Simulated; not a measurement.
# The substitutional impurity Au_Li in BaLiF3 (Pm-3m) at charge +1

Wanted: the geometry of Au_Li at charge +1 in BaLiF3 (Pm-3m), and the states that it brings. We take a cell of 80 host atoms with 1 Li taken out and 1 Au put in.

Calculated with an electronic-structure code; plane-wave PAW DFT, PBEsol; relaxation and single points of a defect supercell at fixed charge in a uniform background.

In doubt: warnings of the run leave room for a lower electronic state, so energies may not be the lowest and differences between runs may mislead.

## Step 1: Set-up

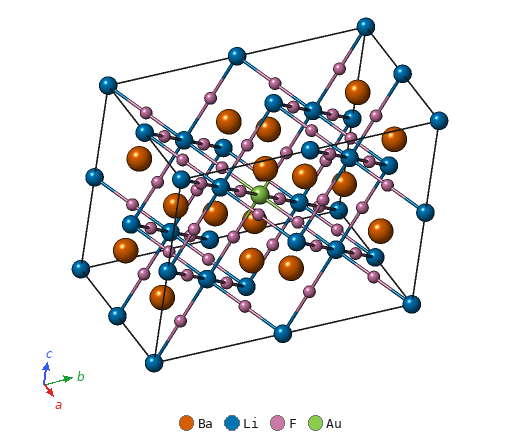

Start, viewed slightly off an axis; barium orange, lithium blue, fluorine pink, gold green. Bonds to atoms that aren't drawn are left out. Some periodic images of atoms are drawn too.

The cell holds 80 atoms: 16 Ba, 15 Li, 48 F and 1 Au. Its edges and angles: a = 11.197 Å, b = 11.197 Å, c = 11.197 Å, α = 60.0°, β = 60.0°, γ = 60.0°. It derives from BaLiF3 (space group Pm-3m). Nearest the centre at fractional (0.125, 0.625, 0.625): Au33 at 0.00 Å, F38 at 1.98 Å, F36 at 1.98 Å, F40 at 1.98 Å, F37 at 1.98 Å, F39 at 1.98 Å, F35 at 1.98 Å, Ba21 at 3.43 Å. The cell carries charge +1.

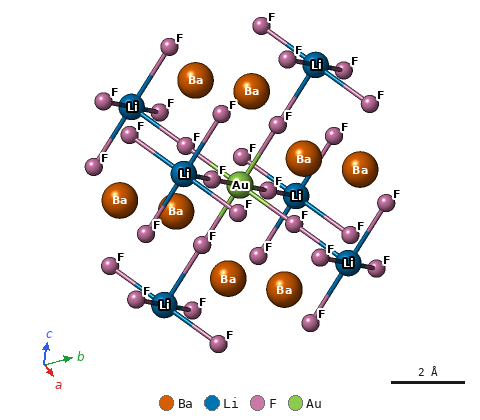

The atoms within 5 Å of the centre.

Coordinates:

```xyz
80
Lattice="0.0000 7.9172 7.9172 7.9172 0.0000 7.9172 7.9172 7.9172 0.0000" Properties=species:S:1:pos:R:3 pbc="T T T"
Ba    0.0000    0.0000    0.0000
Ba    3.9586    3.9586    3.9586
Li    1.9793    1.9793    1.9793
Li    5.9379    5.9379    5.9379
F     3.9586    1.9793    1.9793
F     0.0000    1.9793    1.9793
F     1.9793    1.9793    0.0000
F     1.9793    1.9793    3.9586
F     1.9793    0.0000    1.9793
F     1.9793    3.9586    1.9793
Ba    3.9586    3.9586    0.0000
Ba    7.9172    7.9172    3.9586
Li    5.9379    5.9379    1.9793
Li    9.8965    9.8965    5.9379
F     7.9172    5.9379    1.9793
F     3.9586    5.9379    1.9793
F     5.9379    5.9379    0.0000
F     5.9379    5.9379    3.9586
F     5.9379    3.9586    1.9793
F     5.9379    7.9172    1.9793
Ba    3.9586    0.0000    3.9586
Ba    7.9172    3.9586    7.9172
Li    5.9379    1.9793    5.9379
Li    9.8965    5.9379    9.8965
F     7.9172    1.9793    5.9379
F     3.9586    1.9793    5.9379
F     5.9379    1.9793    3.9586
F     5.9379    1.9793    7.9172
F     5.9379    0.0000    5.9379
F     5.9379    3.9586    5.9379
Ba    7.9172    3.9586    3.9586
Ba   11.8758    7.9172    7.9172
Au    9.8965    5.9379    5.9379
Li   13.8551    9.8965    9.8965
F    11.8758    5.9379    5.9379
F     7.9172    5.9379    5.9379
F     9.8965    5.9379    3.9586
F     9.8965    5.9379    7.9172
F     9.8965    3.9586    5.9379
F     9.8965    7.9172    5.9379
Ba    0.0000    3.9586    3.9586
Ba    3.9586    7.9172    7.9172
Li    1.9793    5.9379    5.9379
Li    5.9379    9.8965    9.8965
F     3.9586    5.9379    5.9379
F     0.0000    5.9379    5.9379
F     1.9793    5.9379    3.9586
F     1.9793    5.9379    7.9172
F     1.9793    3.9586    5.9379
F     1.9793    7.9172    5.9379
Ba    3.9586    7.9172    3.9586
Ba    7.9172   11.8758    7.9172
Li    5.9379    9.8965    5.9379
Li    9.8965   13.8551    9.8965
F     7.9172    9.8965    5.9379
F     3.9586    9.8965    5.9379
F     5.9379    9.8965    3.9586
F     5.9379    9.8965    7.9172
F     5.9379    7.9172    5.9379
F     5.9379   11.8758    5.9379
Ba    3.9586    3.9586    7.9172
Ba    7.9172    7.9172   11.8758
Li    5.9379    5.9379    9.8965
Li    9.8965    9.8965   13.8551
F     7.9172    5.9379    9.8965
F     3.9586    5.9379    9.8965
F     5.9379    5.9379    7.9172
F     5.9379    5.9379   11.8758
F     5.9379    3.9586    9.8965
F     5.9379    7.9172    9.8965
Ba    7.9172    7.9172    7.9172
Ba   11.8758   11.8758   11.8758
Li    9.8965    9.8965    9.8965
Li   13.8551   13.8551   13.8551
F    11.8758    9.8965    9.8965
F     7.9172    9.8965    9.8965
F     9.8965    9.8965    7.9172
F     9.8965    9.8965   11.8758
F     9.8965    7.9172    9.8965
F     9.8965   11.8758    9.8965
```

The host's dielectric constants go in as inputs: 2.69 for the electrons alone, 15.66 with the ions, from a response run on this crystal (DFPT, PBEsol) at that run's own cell.

The cell's shortest repeat is 11.2 Å.

The total moment is held at 1 μB.

## Step 2: Relaxation, PBEsol

Each atom starts 0.05 Å or so off its site in a random direction: a symmetric start keeps its symmetry, and would miss off-centre moves and Jahn–Teller distortions. Forces are taken at one point at (¼, ¼, ¼). The cell holds 1 electron fewer than the neutral one, with a uniform background that keeps it neutral on the whole. The electron count is odd, so at least one spin is unpaired; this run locks the moment at 1 μB.

Input file qp1_M1.relax/input.yaml:

```yaml
crystal:
  lattice:
    - [0.0, 3.95861044, 3.95861044]
    - [3.95861044, 0.0, 3.95861044]
    - [3.95861044, 3.95861044, 0.0]
  atoms:
    - { symbol: Ba, position: [0.0, 0.0, 0.0] }
    - { symbol: Ba, position: [0.5, 0.5, 0.5] }
    - { symbol: Li, position: [0.25, 0.25, 0.25] }
    - { symbol: Li, position: [0.75, 0.75, 0.75] }
    - { symbol: F, position: [0.0, 0.5, 0.5] }
    - { symbol: F, position: [0.5, 0.0, 0.0] }
    - { symbol: F, position: [0.0, 0.0, 0.5] }
    - { symbol: F, position: [0.5, 0.5, 0.0] }
    - { symbol: F, position: [0.0, 0.5, 0.0] }
    - { symbol: F, position: [0.5, 0.0, 0.5] }
  supercell: [2, 2, 2]
  defects: [{ substitution: { at: 32, symbol: Au } }]
total_charge: 1
basis:
  ecutwfc: 420
  xc_grid: 2
hamiltonian:
  xc: pbesol
kpoints:
  mp_grid: { grid: [1, 1, 1], shift: [0.25, 0.25, 0.25] }
magnetization:
  spin_polarized: true
  initial_magnetization: 1
  spin_locking: { lock_magnetization: hard }
scf:
  occupations: { method: fixed }
  max_iter: 80
output:
  forces: true
  charged_corrections: { epsilon: 2.69, static_epsilon: 15.66 }
relax:
  f_tol: 0.02
  max_steps: 80
  random_displacement: { amplitude: 0.05, seed: 8271 }
checkpoint:
  write: "../qp1_M1.relax.run"
  compress: false
  write_wavefunctions: true
  write_every: 100000
```

On the command line:

```bash
$ dft run input.yaml --threads 4 --pin off --max-ram 7536MiB --backend cpu --events-out ev --progress --plain --runs-dir out
```

Numbers of over 12 decimals in the logs are rounded to 6 here.

The log of the run:

```text
[... repeated set-up lines and file paths are left out, and long positions are rounded to six places ...]
Engine: dft, aarch64-unknown-linux-gnu
Pseudopotentials: kind: paw
Pseudopotential: Ba, paw, valence charge 10, recommended cutoff 420 eV (normal), Ba.paw
Pseudopotential: Li, paw, valence charge 3, recommended cutoff 420 eV (normal), Li.paw
Pseudopotential: F, paw, valence charge 7, recommended cutoff 420 eV (normal), F.paw
Pseudopotential: Au, paw, valence charge 19, recommended cutoff 420 eV (normal), Au.paw
Functional definition: PBEsol
  exchange = pbesol_x
  correlation = pbesol_c
Crystal: 80 atoms, lattice volume = 992.541 Å³
Basis set: ecut = 420 eV, 19579 PW (Γ), exchange–correlation on 150×150×150 points (8 copies of the dense FFT grid, shifted against one another)
Bands: 360, of which v1, the nominal top of the filled ones, is band 280 counted from 1 (279 counted from 0)
Symmetry: 1 space group operations
k-points: 1
Non-local potential: Ba, projectors of the file, l = 0: 3, l = 1: 2, l = 2: 2, l = 3: 2
Non-local potential: Li, projectors of the file, l = 0: 3, l = 1: 2, l = 2: 1
Non-local potential: F, projectors of the file, l = 0: 2, l = 1: 2, l = 2: 1
Non-local potential: Au, projectors of the file, l = 0: 3, l = 1: 2, l = 2: 2, l = 3: 1
PAW form: soft (Blöchl's): semilocal exchange-correlation on the pseudo side does not see the compensation charge
PAW frozen core: Ba, regenerated for the run's functional, and the local potential with it (the file was generated under x = pbe(κ = 0.804, μ = 0.219515), c = pbe(β = 0.066725))
PAW frozen core: F, regenerated for the run's functional, and the local potential with it (the file was generated under x = pbe(κ = 0.804, μ = 0.219515), c = pbe(β = 0.066725))
PAW frozen core: Au, regenerated for the run's functional, and the local potential with it (the file was generated under x = pbe(κ = 0.804, μ = 0.219515), c = pbe(β = 0.066725))
PAW one-centre angular grid: Ba, 194 points (default); XC on 64 Gauss nodes
PAW one-centre angular grid: Li, 110 points (default); XC on 64 Gauss nodes
PAW one-centre angular grid: F, 110 points (default); XC on 64 Gauss nodes
PAW one-centre angular grid: Au, 590 points (default); XC on 64 Gauss nodes
Initial density: superposition of atomic densities (chi_scale 0.1, normalization cell, long waves kept (reshape's long-wave potential 0.05 eV rms))
Starting moments: Σ|m| = 1 μB on 80 of 80 sites
Initial wavefunctions: pseudopotential atomic-orbital guess
Functional: x = pbesol(κ = 0.804, μ = 0.123457), c = pbesol(β = 0.046)
SCF iter   1: F=—  HF=-148470.392526 eV  |F-HF|=—  |Δ(HF+E_count)|=         —  Δρ=7.17e-2 (↑7.17e-2 ↓7.03e-2)  dr2=2.32e2  dr2_m=1.67e-2  M=1.000 μB ∫|m|=1.018 μB  β_m=0.30  ethr=3.10e-3  ⟨swp⟩=6.0  Hψ=2408  notcnv=0  defer=156
preconditioner: auto → Resta (q_TF=auto, 2.479 Å⁻¹)  ε∞=4.3  [insulator: Δε(μ)=0.007 eV  Ē_g=14.268 eV  n_scr=258 (ndim 8)  ℏωp=26.1 eV  f_vac=0.000  ε∞_Penn≈4.3]
spin=Collinear: Resta preconditioning applied to the charge; magnetization (m = ρ↑ − ρ↓) channel mixes plain (no charge-response kernel on spin).
SCF iter   2: F=—  HF=-148428.436721 eV  |F-HF|=—  |Δ(HF+E_count)|=    4.20e1  Δρ=2.53e-2 (↑2.53e-2 ↓2.38e-2)  dr2=2.95e1  dr2_m=5.03e-1  M=1.000 μB ∫|m|=1.108 μB  β_m=0.35  ethr=3.10e-3  ⟨swp⟩=4.0  Hψ=1594  notcnv=0  defer=156
SCF iter   3: F=—  HF=-148421.878648 eV  |F-HF|=—  |Δ(HF+E_count)|=    6.56e0  Δρ=1.76e-2 (↑1.28e-2 ↓1.76e-2)  dr2=9.56e0  dr2_m=4.79e-1  M=1.000 μB ∫|m|=1.055 μB  β_m=0.46  ethr=3.10e-3  ⟨swp⟩=2.5  Hψ=1324  notcnv=0  defer=156
SCF iter   4: F=—  HF=-148419.765051 eV  |F-HF|=—  |Δ(HF+E_count)|=    2.11e0  Δρ=1.60e-2 (↑6.74e-3 ↓1.60e-2)  dr2=3.67e0  dr2_m=4.20e-1  M=1.000 μB ∫|m|=1.067 μB  β_m=0.45  ethr=1.71e-3  ⟨swp⟩=2.0  Hψ=1232  notcnv=0  defer=156
SCF iter   5: F=—  HF=-148418.894229 eV  |F-HF|=—  |Δ(HF+E_count)|=   8.71e-1  Δρ=9.75e-3 (↑2.78e-3 ↓9.75e-3)  dr2=7.64e-1  dr2_m=2.06e-1  M=1.000 μB ∫|m|=1.061 μB  β_m=0.60  ethr=6.57e-4  ⟨swp⟩=3.0  Hψ=1140  notcnv=0  defer=156
SCF iter   6: F=—  HF=-148418.968748 eV  |F-HF|=—  |Δ(HF+E_count)|=   7.45e-2  Δρ=1.52e-2 (↑1.92e-3 ↓1.52e-2)  dr2=1.11e0  dr2_m=4.84e-1  M=1.000 μB ∫|m|=1.078 μB  β_m=0.44  ethr=1.37e-4  ⟨swp⟩=3.0  Hψ=1594  notcnv=0  defer=156
SCF iter   7: F=—  HF=-148418.860393 eV  |F-HF|=—  |Δ(HF+E_count)|=   1.08e-1  Δρ=1.22e-2 (↑1.19e-3 ↓1.22e-2)  dr2=6.36e-1  dr2_m=3.31e-1  M=1.000 μB ∫|m|=1.067 μB  β_m=0.65  ethr=1.37e-4  ⟨swp⟩=2.5  Hψ=1090  notcnv=0  defer=156
SCF iter   8: F=—  HF=-148418.840273 eV  |F-HF|=—  |Δ(HF+E_count)|=   2.01e-2  Δρ=9.97e-3 (↑8.48e-4 ↓9.97e-3)  dr2=4.05e-1  dr2_m=2.25e-1  M=1.000 μB ∫|m|=1.074 μB  β_m=0.54  ethr=1.14e-4  ⟨swp⟩=2.0  Hψ=941  notcnv=0  defer=156
SCF iter   9: F=—  HF=-148418.844127 eV  |F-HF|=—  |Δ(HF+E_count)|=   3.85e-3  Δρ=1.01e-2 (↑4.74e-4 ↓1.01e-2)  dr2=3.99e-1  dr2_m=2.34e-1  M=1.000 μB ∫|m|=1.066 μB  β_m=0.43  ethr=7.24e-5  ⟨swp⟩=2.0  Hψ=663  notcnv=0  defer=157
SCF iter  10: F=—  HF=-148418.830341 eV  |F-HF|=—  |Δ(HF+E_count)|=   1.38e-2  Δρ=9.41e-3 (↑1.66e-4 ↓9.41e-3)  dr2=3.54e-1  dr2_m=2.01e-1  M=1.000 μB ∫|m|=1.063 μB  β_m=0.44  ethr=7.14e-5  ⟨swp⟩=2.0  Hψ=570  notcnv=0  defer=156
SCF iter  11: F=—  HF=-148418.834263 eV  |F-HF|=—  |Δ(HF+E_count)|=   3.92e-3  Δρ=1.01e-2 (↑1.49e-4 ↓1.01e-2)  dr2=4.14e-1  dr2_m=2.31e-1  M=1.000 μB ∫|m|=1.076 μB  β_m=0.32  ethr=6.33e-5  ⟨swp⟩=2.0  Hψ=847  notcnv=0  defer=156
SCF iter  12: F=—  HF=-148418.824134 eV  |F-HF|=—  |Δ(HF+E_count)|=   1.01e-2  Δρ=9.15e-3 (↑8.92e-5 ↓9.15e-3)  dr2=3.40e-1  dr2_m=1.90e-1  M=1.000 μB ∫|m|=1.065 μB  β_m=0.29  ethr=6.33e-5  ⟨swp⟩=1.0  Hψ=657  notcnv=0  defer=156
SCF iter  13: F=—  HF=-148418.830722 eV  |F-HF|=—  |Δ(HF+E_count)|=   6.59e-3  Δρ=9.94e-3 (↑6.73e-5 ↓9.94e-3)  dr2=4.02e-1  dr2_m=2.24e-1  M=1.000 μB ∫|m|=1.076 μB  β_m=0.20  ethr=6.08e-5  ⟨swp⟩=1.0  Hψ=568  notcnv=0  defer=156
SCF iter  14: F=—  HF=-148418.827880 eV  |F-HF|=—  |Δ(HF+E_count)|=   2.84e-3  Δρ=9.32e-3 (↑5.58e-5 ↓9.32e-3)  dr2=3.52e-1  dr2_m=1.97e-1  M=1.000 μB ∫|m|=1.065 μB  β_m=0.30  ethr=6.08e-5  ⟨swp⟩=1.5  Hψ=569  notcnv=0  defer=155
SCF iter  15: F=—  HF=-148418.823320 eV  |F-HF|=—  |Δ(HF+E_count)|=   4.56e-3  Δρ=8.48e-3 (↑2.54e-5 ↓8.48e-3)  dr2=2.92e-1  dr2_m=1.63e-1  M=1.000 μB ∫|m|=1.065 μB  β_m=0.20  ethr=6.08e-5  ⟨swp⟩=1.5  Hψ=569  notcnv=0  defer=154
SCF iter  16: F=—  HF=-148418.822223 eV  |F-HF|=—  |Δ(HF+E_count)|=   1.10e-3  Δρ=9.17e-3 (↑2.31e-5 ↓9.17e-3)  dr2=3.39e-1  dr2_m=1.91e-1  M=1.000 μB ∫|m|=1.071 μB  β_m=0.06  ethr=5.23e-5  ⟨swp⟩=1.0  Hψ=568  notcnv=0  defer=154
[...]
relax step   3: F+E_penalty+E_count = -148422.35497728 eV  Δ(F+E_penalty+E_count) = -5.881e-1 eV  max|allowed force component| = 6.517e-1 eV/Å  Δτ_max = 0.2000 Å  (10 SCF iters, accepted)
relax step   4: F+E_penalty+E_count = -148422.42421391 eV  Δ(F+E_penalty+E_count) = -6.924e-2 eV  max|allowed force component| = 2.222e-1 eV/Å  Δτ_max = 0.0503 Å  (9 SCF iters, accepted)
relax step   5: F+E_penalty+E_count = -148422.45032193 eV  Δ(F+E_penalty+E_count) = -2.611e-2 eV  max|allowed force component| = 1.951e-1 eV/Å  Δτ_max = 0.0487 Å  (9 SCF iters, accepted)
relax step   6: F+E_penalty+E_count = -148422.46431768 eV  Δ(F+E_penalty+E_count) = -1.400e-2 eV  max|allowed force component| = 7.014e-2 eV/Å  Δτ_max = 0.0258 Å  (7 SCF iters, accepted)
relax step   7: F+E_penalty+E_count = -148422.46684042 eV  Δ(F+E_penalty+E_count) = -2.523e-3 eV  max|allowed force component| = 5.438e-2 eV/Å  Δτ_max = 0.0073 Å  (7 SCF iters, accepted)
SCF iter   1: F=—  HF=-148422.471532 eV  |F-HF|=—  |Δ(HF+E_count)|=         —  Δρ=1.86e-3 (↑9.89e-4 ↓1.86e-3)  dr2=2.45e-2  dr2_m=4.86e-3  M=1.000 μB ∫|m|=1.119 μB  β_m=0.30  ethr=6.97e-5  ⟨swp⟩=5.0  Hψ=1557  notcnv=0  defer=157
SCF iter   2: F=—  HF=-148422.468506 eV  |F-HF|=—  |Δ(HF+E_count)|=   3.03e-3  Δρ=1.10e-3 (↑6.76e-4 ↓1.10e-3)  dr2=8.61e-3  dr2_m=1.51e-3  M=1.000 μB ∫|m|=1.121 μB  β_m=0.50  ethr=4.39e-6  ⟨swp⟩=2.0  Hψ=1177  notcnv=0  defer=157
SCF iter   3: F=—  HF=-148422.467397 eV  |F-HF|=—  |Δ(HF+E_count)|=   1.11e-3  Δρ=2.66e-4 (↑1.97e-4 ↓2.66e-4)  dr2=7.62e-4  dr2_m=7.46e-5  M=1.000 μB ∫|m|=1.121 μB  β_m=0.51  ethr=1.54e-6  ⟨swp⟩=2.0  Hψ=1129  notcnv=0  defer=156
SCF iter   4: F=—  HF=-148422.467410 eV  |F-HF|=—  |Δ(HF+E_count)|=   1.34e-5  Δρ=9.18e-5 (↑6.40e-5 ↓9.18e-5)  dr2=6.88e-5  dr2_m=8.96e-6  M=1.000 μB ∫|m|=1.122 μB  β_m=0.72  ethr=1.36e-7  ⟨swp⟩=2.0  Hψ=1095  notcnv=0  defer=153
SCF iter   5: F=—  HF=-148422.468627 eV  |F-HF|=—  |Δ(HF+E_count)|=   1.22e-3  Δρ=1.26e-5 (↑1.18e-5 ↓1.26e-5)  dr2=4.59e-6  dr2_m=4.01e-8  M=1.000 μB ∫|m|=1.122 μB  β_m=0.75  ethr=1.23e-8  ⟨swp⟩=2.5  Hψ=1128  notcnv=0  defer=152
SCF iter   6: F=—  HF=-148422.468628 eV  |F-HF|=—  |Δ(HF+E_count)|=   3.25e-7  Δρ=7.09e-6 (↑6.70e-6 ↓7.09e-6)  dr2=1.19e-6  dr2_m=1.17e-8  M=1.000 μB ∫|m|=1.122 μB  β_m=0.70  ethr=8.21e-10  ⟨swp⟩=2.0  Hψ=1125  notcnv=0  defer=152
iter 7 did not close the SCF: its close was put off for a magnetic moment that had not settled (scf_convergence_deferred on its scf_iter line)
SCF iter   7: F=-148422.468627 eV  HF=-148422.468627 eV  |F-HF|=7.86e-10  |Δ(HF+E_count)|=   9.95e-8  Δρ=1.79e-6 (↑1.59e-6 ↓1.79e-6)  dr2=4.86e-8  dr2_m=2.01e-9  M=1.000 μB ∫|m|=1.122 μB  β_m=0.76  ethr=1.79e-11  ⟨swp⟩=4.5  Hψ=2392  notcnv=0
SCF iter   8: F=-148422.468627 eV  HF=-148422.468627 eV  |F-HF|=5.30e-9  |Δ(HF+E_count)|=   1.45e-8  Δρ=7.14e-7 (↑6.31e-7 ↓7.14e-7)  dr2=1.11e-8  dr2_m=1.88e-10  M=1.000 μB ∫|m|=1.122 μB  ethr=8.70e-12  ⟨swp⟩=1.0  Hψ=1818  notcnv=0
SCF 8 converged in 8 iterations: F = -148422.468627 eV  dr2 = 1.11e-8
relax step   8: F+E_penalty+E_count = -148422.46862748 eV  Δ(F+E_penalty+E_count) = -1.787e-3 eV  max|allowed force component| = 1.749e-2 eV/Å  Δτ_max = 0.0459 Å  (8 SCF iters, accepted)
NSCF: frozen V_eff on 1 k-points
the band table was solved once a step of the walk had ended and its energy, with any forces and stress, was formed, with the checks that follow a solve (3138 applications of the Hamiltonian). They found nothing against the state; [...]
SCF converged after 8 iterations
Stability checked in part: among states of this total moment the steps that led to this state did not find it unstable. No probe was made; neither looks for a lower state of another moment (fixed_total_moment; see scf.lower_state_search)
Magnetization: 1.0000 μB (280.0000 up, 279.0000 down)
Absolute magnetization: 1.1164 μB (∫|ρ↑−ρ↓|, with the PAW one-centre terms)
Spin contamination: 0.0020 ħ² per cell (⟨S²⟩ above its minimum at these occupations)
Per-site moments (μB) at R_I (Å): [(-4.053466673436083e-6, 1.127684), (-4.045423559923173e-6, 1.127337), (-6.718753888923476e-6, 0.815213), [... 77 left out ...]
Free energy (F): -148422.468627 eV
Harris-Foulkes:  -148422.468627 eV  (|F-HF|=5.30e-9)
Internal energy: -148422.468627 eV  (E = F + TS)
E sigma→0 (E₀):  -148422.468627 eV
Fermi energy:    7.582683 (↑ 7.385323, ↓ 7.582683) eV
--- Per-component energies (eV) ---
  E_band       = -2463.883197
  E_kinetic    = 13593.855941
  E_local      = -33202.144938  (includes V_loc(G=0)·N_el)
  E_nonlocal   = 4058.951209
  E_hartree    = 12478.369947
  E_xc         = -6877.097750
  E_vxc        = -7581.371207  (∫ρ·V_xc dr)
  E_paw        = -101402.787307  (= ΣΔE_a)
  E_vpaw       = -4290.009176  (= ΣTr[D̂ρ^β])
  E_aug_tail   = 0.099826  (compensation charges beyond the density's cutoff)
  E_ewald      = -37076.485210
  E_core_change = 4.769656  (= ΣΔE_core)
  E_smearing   = -0.000000  (= −TS)
  E_closure    = -0.000000  (closes the sum)
  E_deformation_potential = 18.582700  (in the stress; not in F)
  Σ components = -148422.468627   (vs F -148422.468627, Δ=0.00e0)
--- Forces (eV/Å), atoms counted from 1 ---
  atom   1  Ba    -0.00730768    -0.00133455    -0.00077583
  atom   2  Ba     0.00531382     0.00153768     0.00049353
  [... 18 atoms left out ...]
  atom  21  Ba    -0.00076323     0.00154214     0.00265125
  [... 10 atoms left out ...]
  atom  32  Ba     0.00059174    -0.00234341    -0.00472579
  atom  33  Au    -0.01458781    -0.00263813     0.00036964
  [... 1 atom left out ...]
  atom  35  F      0.01748805    -0.00474081    -0.00166539
  atom  36  F      0.00299861     0.00558178     0.00249219
  atom  37  F     -0.00377075    -0.00303071    -0.00328971
  atom  38  F     -0.01008553     0.00296647     0.00547102
  atom  39  F      0.00269923     0.00989536     0.00131384
  atom  40  F     -0.00701920    -0.00926278     0.00257743
  [... 30 atoms left out ...]
  atom  71  Ba    -0.00469948    -0.00213819     0.00331558
  [... 9 atoms left out ...]
  max |Σ_I F_I| component: 5.77e-5 eV/Å
--- Charged-cell corrections in eV (Makov–Payne, q = +1.000 e, ε = 15.660) ---
  F (periodic)     = -148422.468627  (uncorrected; the corrections below are reported, never added to it)
  E_corr1          = +0.133123  (monopole, q²α_M/2εL)
  F Makov-Payne    = -148422.335504  (F + E_corr1; no measured alignment; for a localised charge, not one spread in a band: unchecked)
  no potential alignment in this run, which stands beside a crystal: run the host's input off dft write-host-input, and read the two finished runs by dft place-levels (neither reads a slab, a wire or a sheet, whose cell leaves a vacuum)
--- Band table (eV) ---
  k-point 0 ↑: bands = ["-97.2401", "-49.0667", "-49.0445", "-48.1355", [... 352 left out ...] "16.3375", "16.5632", "16.7753", "16.8135"]
  k-point 0 ↓: bands = ["-96.8647", "-48.4817", "-48.4694", "-47.9603", [... 352 left out ...] "16.3598", "16.5669", "16.7766", "16.8143"]
--- Relaxed structure (8 steps of the walk, 8 accepted, 0 SCFs on fresh bases) ---
  F+E_penalty+E_count = -148422.46862748 eV   max|allowed force component| = 1.749e-2 eV/Å
  atoms:
    - { symbol: Ba, position: [-0.001551, 0.001872, 0.001460] }
    - { symbol: Ba, position: [0.252893, 0.248043, 0.247760] }
    [... 18 atoms left out ...]
    - { symbol: Ba, position: [-0.005378, 0.500174, 0.011600] }
    [... 10 atoms left out ...]
    - { symbol: Ba, position: [0.250763, 0.756036, 0.755745] }
    - { symbol: Au, position: [0.125624, 0.624988, 0.624634] }
    [... 1 atom left out ...]
    - { symbol: F, position: [-0.014696, 0.769140, 0.772419] }
    - { symbol: F, position: [0.265774, 0.480178, 0.477161] }
    - { symbol: F, position: [-0.008200, 0.494040, 0.758730] }
    - { symbol: F, position: [0.258732, 0.756624, 0.490978] }
    - { symbol: F, position: [-0.009439, 0.760009, 0.494302] }
    - { symbol: F, position: [0.260459, 0.489916, 0.755194] }
    [... 30 atoms left out ...]
    - { symbol: Ba, position: [0.512602, 0.493930, 0.493833] }
    [... 9 atoms left out ...]
```

Run time: 9.1 min. Hardware: 4 threads of Arm Neoverse V1, shared host; peak memory 3.9 GiB; 36 min of CPU time.

(Continued in part 2 of 2.)

[Logs are printed without paths, hosts, clocks, repeated set-up lines and the standing remarks that a program may print on its own settings, such as how far it seeks lower states.]

[Hosts, paths, dates, database ids (printed as entryN), source tags and the programs' standing remarks are cut or masked in the printed files.]

[A defect's name tells the site on which it was built; relaxed atoms can leave that site.]

[For some hosts the program warned that the k-mesh of the response run may be too coarse for force constants and the static dielectric constant; such warnings are not shown here.]
